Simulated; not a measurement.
**NbB2: single points about a listed cell**

A set of self-consistent runs on NbB2 under further strains and shifts, swapped elements, distortions that keep the symmetry, to map its energy surface near the listed cell.

Program: an electronic-structure code. Level of theory: DFT PBE, scalar-relativistic, plane waves, PAW. These are calculated values, not measurements.

1 further run of the same task is left out (set aside as unsound or not needed).

## (1) The system as given

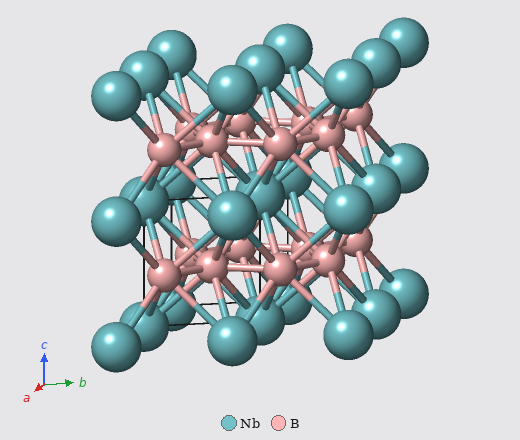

Start, viewed slightly off an axis; niobium teal, boron pink. 2×2×2 cells are drawn. Atoms on the faces are drawn again on the opposite ones.

Coordinates:

```xyz
3
Lattice="3.1100 0.0000 0.0000 -1.5550 2.6933 0.0000 0.0000 0.0000 3.2700" Properties=species:S:1:pos:R:3 pbc="T T T"
Nb    0.0000    0.0000    0.0000
B     0.0000    1.7956    1.6350
B     1.5550    0.8978    1.6350
```

The structure comes from the Crystallography Open Database.

## (2) One element swapped, cell strained: Nb → Zr, first probe

Against the listed cell: Zr takes all sites of Nb, and lengths are scaled by 1.020 as a first guess of the size; strain xx, yy, zz, yz, xz, xy = +3.2, +3.2, +3.2, +0.0, +0.0, +0.0 %.

input.yaml

```yaml
crystal:
  lattice:
    - [3.2748783586, 0.0, 0.0]
    - [-1.6374391793, 2.8361278528, 0.0]
    - [0.0, 0.0, 3.4433603698]
  atoms:
    - { symbol: Zr, position: [0.0, 0.0, 0.0] }
    - { symbol: B, position: [0.3333333333, 0.6666666667, 0.5] }
    - { symbol: B, position: [0.6666666667, 0.3333333333, 0.5] }
basis:
  ecutwfc: 420
kpoints:
  mp_grid: { grid: [6, 6, 6] }
hamiltonian:
  xc: pbe
scf:
  occupations: { method: gaussian, width: 0.1 }
output:
  forces: true
  stress: true
  eigenvalues: true
```

Run with:

```bash
dft run input.yaml --threads 1 --pin off --max-ram 1331MiB --backend cpu --events-out ev --progress --plain --runs-dir out
```

What it wrote, cut to the lines that bear on the results:

```text
[...]
SCF converged after 6 iterations
Free energy (F): -4498.574502 eV
[...]
E sigma→0 (E₀):  -4498.572463 eV
Entropy (-TS):   -0.004078 eV (-1.359 meV/atom)
Fermi energy:    14.836266 eV
[...]
--- Forces (eV/Å), atoms counted from 1 ---
  atom   1  Zr    -0.00000000     0.00000000     0.00000000
  atom   2  B      0.00000000     0.00000000    -0.00000000
  atom   3  B      0.00000000    -0.00000000     0.00000000
[...]
--- Stress (GPa, compression-positive) ---
      -14.305326       0.000000      -0.000000
        0.000000     -14.305326      -0.000000
       -0.000000      -0.000000       3.166420
  P = ⅓ Tr σ = -8.4814 GPa (-84.814 kbar)
--- Band table (eV; the first three rows and the last of 28) ---
  k-point 0: bands = ["-33.5103", "-11.6422", "-11.2477", "-11.2477", "2.6876", "12.2337", "12.2337", "12.8287", "13.2706", "18.3772", "18.3772", "18.9387", "19.6148"]
[...]
```

Run time: 2.2 s. Hardware: 1 thread of an x86-64 CPU, shared host; peak memory 0.31 GiB.

## (3) Substitution of an element, cell strained: Nb → Zr

Changes to input.yaml since step 2:

```diff
@@ -12,3 +12,3 @@
 kpoints:
-  mp_grid: { grid: [6, 6, 6] }
+  mp_grid: { grid: [15, 15, 12] }
 hamiltonian:
@@ -21 +21,2 @@
   eigenvalues: true
+  populations: true
```

Run with:

```bash
dft run input.yaml --threads 1 --pin off --max-ram 1331MiB --backend cpu --events-out ev --progress --plain --runs-dir out
```

What it wrote, cut to the lines that bear on the results:

```text
Warning: RAYON_NUM_THREADS=1 ignored (pool sized by the plan → 1); use --threads N
[...]
Pseudopotentials: kind: paw
Pseudopotential: Zr, paw, valence charge 12, recommended cutoff 420 eV (normal), Zr.paw
Pseudopotential: B, paw, valence charge 3, recommended cutoff 420 eV (normal), B.paw
Functional definition: PBE
[...]
Crystal: 3 atoms, lattice volume = 31.982 Å³
Basis set: ecut = 420 eV, 635 PW (Γ), exchange–correlation on 48×48×48 points (8 copies of the dense FFT grid, shifted against one another)
Bands: 13, of which v1, the nominal top of the filled ones, is band 9 counted from 1 (8 counted from 0)
Symmetry: 24 space group operations
Space group: P6/mmm (ITA 191), of the structure as read, at distance tolerance 3.2e-5 Å
k-points: 189 of 2700
[...]
SCF iter   1: F=—  HF=-4498.611812 eV  |F-HF|=—  |Δ(HF+E_count)|=         —  Δρ=2.03e-3  dr2=1.57e-3  ethr=1.77e-3  ⟨swp⟩=4.8  Hψ=11860  notcnv=0
[...]
SCF converged after 6 iterations
Free energy (F): -4498.611518 eV
[...]
E sigma→0 (E₀):  -4498.610742 eV
Entropy (-TS):   -0.001551 eV (-0.517 meV/atom)
Fermi energy:    15.198018 eV
[...]
--- Forces (eV/Å), atoms counted from 1 ---
  atom   1  Zr    -0.00000000    -0.00000000     0.00000000
  atom   2  B      0.00000000     0.00000000    -0.00000000
  atom   3  B      0.00000000    -0.00000000     0.00000000
[...]
--- Stress (GPa, compression-positive) ---
      -15.010511       0.000000      -0.000000
        0.000000     -15.010511      -0.000000
       -0.000000      -0.000000       4.193621
  P = ⅓ Tr σ = -8.6091 GPa (-86.091 kbar)
--- Band table (eV; the first three rows and the last of 189) ---
  k-point 0: bands = ["-33.5113", "-11.6315", "-11.2545", "-11.2545", "2.6909", "12.2337", "12.2337", "12.8296", "13.2737", "18.3803", "18.3803", "18.9395", "19.6099"]
[...]
--- Löwdin populations: 3 sites ---
  site symbol       q [e]
     0     Zr     11.2571
     1      B      3.3552
     2      B      3.3552
  spilling = 0.001808 (of n_electrons = 18.000000)
```

It took 12 s on 1 thread of an x86-64 CPU, shared host; peak memory 0.37 GiB.

Site by site:

```csv
atom,Löwdin electrons
Zr1,11.26
B2,3.36
B3,3.36
```

## (4) A distortion that keeps the symmetry

The change: strain xx, yy, zz, yz, xz, xy = -0.5, -0.5, -2.0, +0.0, +0.0, +0.0 %.

input.yaml

```yaml
crystal:
  lattice:
    - [3.0931131282, 0.0, 0.0]
    - [-1.5465565641, 2.6787145458, 0.0]
    - [0.0, 0.0, 3.2031939]
  atoms:
    - { symbol: Nb, position: [0.0, 0.0, 0.0] }
    - { symbol: B, position: [0.3333333333, 0.6666666667, 0.5] }
    - { symbol: B, position: [0.6666666667, 0.3333333333, 0.5] }
basis:
  ecutwfc: 420
kpoints:
  mp_grid: { grid: [15, 15, 14] }
hamiltonian:
  xc: pbe
scf:
  occupations: { method: gaussian, width: 0.1 }
output:
  forces: true
  stress: true
  eigenvalues: true
```

Run with:

```bash
dft run input.yaml --threads 1 --pin off --max-ram 1331MiB --backend cpu --events-out ev --progress --plain --runs-dir out
```

What it wrote, cut to the lines that bear on the results:

```text
Warning: RAYON_NUM_THREADS=1 ignored (pool sized by the plan → 1); use --threads N
[...]
Pseudopotentials: kind: paw
Pseudopotential: Nb, paw, valence charge 13, recommended cutoff 420 eV (normal), Nb.paw
Pseudopotential: B, paw, valence charge 3, recommended cutoff 420 eV (normal), B.paw
Functional definition: PBE
[...]
Crystal: 3 atoms, lattice volume = 26.540 Å³
Basis set: ecut = 420 eV, 527 PW (Γ), exchange–correlation on 48×48×48 points (8 copies of the dense FFT grid, shifted against one another)
Bands: 14, of which v1, the nominal top of the filled ones, is band 10 counted from 1 (9 counted from 0)
Symmetry: 24 space group operations
Space group: P6/mmm (ITA 191), of the structure as read, at distance tolerance 3.0e-5 Å
k-points: 216 of 3150
[...]
SCF iter   1: F=—  HF=-4866.231721 eV  |F-HF|=—  |Δ(HF+E_count)|=         —  Δρ=1.72e-3  dr2=6.56e-4  ethr=1.77e-3  ⟨swp⟩=5.2  Hψ=16175  notcnv=0
[...]
SCF iter   6: F=-4866.231387 eV  HF=-4866.231387 eV  |F-HF|=2.60e-9  |Δ(HF+E_count)|=   4.99e-8  Δρ=5.35e-6  dr2=3.57e-9  ethr=5.26e-10  ⟨swp⟩=5.2  Hψ=9969  notcnv=0
[...]
SCF converged after 6 iterations
Free energy (F): -4866.231387 eV
[...]
E sigma→0 (E₀):  -4866.228665 eV
Entropy (-TS):   -0.005445 eV (-1.815 meV/atom)
Fermi energy:    19.356481 eV
[...]
--- Forces (eV/Å), atoms counted from 1 ---
  atom   1  Nb    -0.00000000    -0.00000000     0.00000000
  atom   2  B      0.00000000    -0.00000000     0.00000000
  atom   3  B     -0.00000000     0.00000000     0.00000000
[...]
--- Stress (GPa, compression-positive) ---
       11.596401      -0.000000       0.000000
       -0.000000      11.596401       0.000000
        0.000000       0.000000      21.191027
  P = ⅓ Tr σ = 14.7946 GPa (147.946 kbar)
--- Band table (eV; the first three rows and the last of 216) ---
  k-point 0: bands = ["-36.3425", "-12.5067", "-12.1076", "-12.1076", "4.8072", "14.5984", "14.5984", "14.9086", "16.4233", "20.6771", "20.6771", "22.8702", "22.8702", "23.3468"]
[...]
```

It took 8.5 s on 1 thread of an x86-64 CPU, shared host; peak memory 0.38 GiB.

## (5) A distortion that keeps the symmetry

The change: strain xx, yy, zz, yz, xz, xy = +2.3, +2.3, -3.7, +0.0, +0.0, +0.0 %.

Changes to input.yaml since step 4:

```diff
@@ -2,5 +2,5 @@
   lattice:
-    - [3.0931131282, 0.0, 0.0]
-    - [-1.5465565641, 2.6787145458, 0.0]
-    - [0.0, 0.0, 3.2031939]
+    - [3.1816548404, 0.0, 0.0]
+    - [-1.5908274203, 2.7553939179, 0.0]
+    - [0.0, 0.0, 3.1491408]
   atoms:
```

Run with:

```bash
dft run input.yaml --threads 1 --pin off --max-ram 1331MiB --backend cpu --events-out ev --progress --plain --runs-dir out
```

What it wrote, cut to the lines that bear on the results:

```text
Warning: RAYON_NUM_THREADS=1 ignored (pool sized by the plan → 1); use --threads N
[...]
Pseudopotentials: kind: paw
Pseudopotential: Nb, paw, valence charge 13, recommended cutoff 420 eV (normal), Nb.paw
Pseudopotential: B, paw, valence charge 3, recommended cutoff 420 eV (normal), B.paw
Functional definition: PBE
[...]
Crystal: 3 atoms, lattice volume = 27.608 Å³
Basis set: ecut = 420 eV, 539 PW (Γ), exchange–correlation on 48×48×48 points (8 copies of the dense FFT grid, shifted against one another)
Bands: 14, of which v1, the nominal top of the filled ones, is band 10 counted from 1 (9 counted from 0)
Symmetry: 24 space group operations
Space group: P6/mmm (ITA 191), of the structure as read, at distance tolerance 3.0e-5 Å
k-points: 216 of 3150
[...]
SCF iter   1: F=—  HF=-4866.197799 eV  |F-HF|=—  |Δ(HF+E_count)|=         —  Δρ=2.09e-3  dr2=1.53e-3  ethr=1.77e-3  ⟨swp⟩=5.2  Hψ=15901  notcnv=0
[...]
SCF iter   6: F=-4866.197414 eV  HF=-4866.197414 eV  |F-HF|=3.38e-9  |Δ(HF+E_count)|=   2.66e-8  Δρ=6.56e-6  dr2=5.39e-9  ethr=4.96e-10  ⟨swp⟩=3.2  Hψ=12134  notcnv=0
[...]
SCF converged after 6 iterations
Free energy (F): -4866.197414 eV
[...]
E sigma→0 (E₀):  -4866.194472 eV
Entropy (-TS):   -0.005885 eV (-1.962 meV/atom)
Fermi energy:    18.594074 eV
[...]
--- Forces (eV/Å), atoms counted from 1 ---
  atom   1  Nb    -0.00000000     0.00000000     0.00000000
  atom   2  B      0.00000000     0.00000000     0.00000000
  atom   3  B     -0.00000000    -0.00000000     0.00000000
[...]
--- Stress (GPa, compression-positive) ---
       -6.405406       0.000000       0.000000
        0.000000      -6.405406       0.000000
        0.000000       0.000000      18.200200
  P = ⅓ Tr σ = 1.7965 GPa (17.965 kbar)
--- Band table (eV; the first three rows and the last of 216) ---
  k-point 0: bands = ["-37.1213", "-13.2096", "-12.9684", "-12.9684", "4.3425", "13.6902", "13.6902", "14.3865", "16.1495", "19.8538", "19.8538", "21.7170", "22.3218", "22.3218"]
[...]
```

Run time: 9.6 s. Hardware: 1 thread of an x86-64 CPU, shared host; peak memory 0.38 GiB.

## (6) All points side by side

| step | case | energy (meV/atom) | pressure (GPa) | largest force (eV/Å) | gap on the mesh (eV) |
| --- | --- | --- | --- | --- | --- |
| 3 | substitution of an element, cell strained: Nb → Zr | n/a | -8.6 | 0.00 | 0.00 |
| 4 | a distortion that keeps the symmetry | +0.0 | 14.8 | 0.00 | 0.00 |
| 5 | a distortion that keeps the symmetry | +11.4 | 1.8 | 0.00 | 0.00 |

Energies are counted from step 4, with the smearing taken to zero. Other atoms or functionals have another zero of energy (n/a). A gap of 0.00 means none on the mesh at this level.

**Reading.** The distorted cells of the listed formula and level show no gap on the mesh.
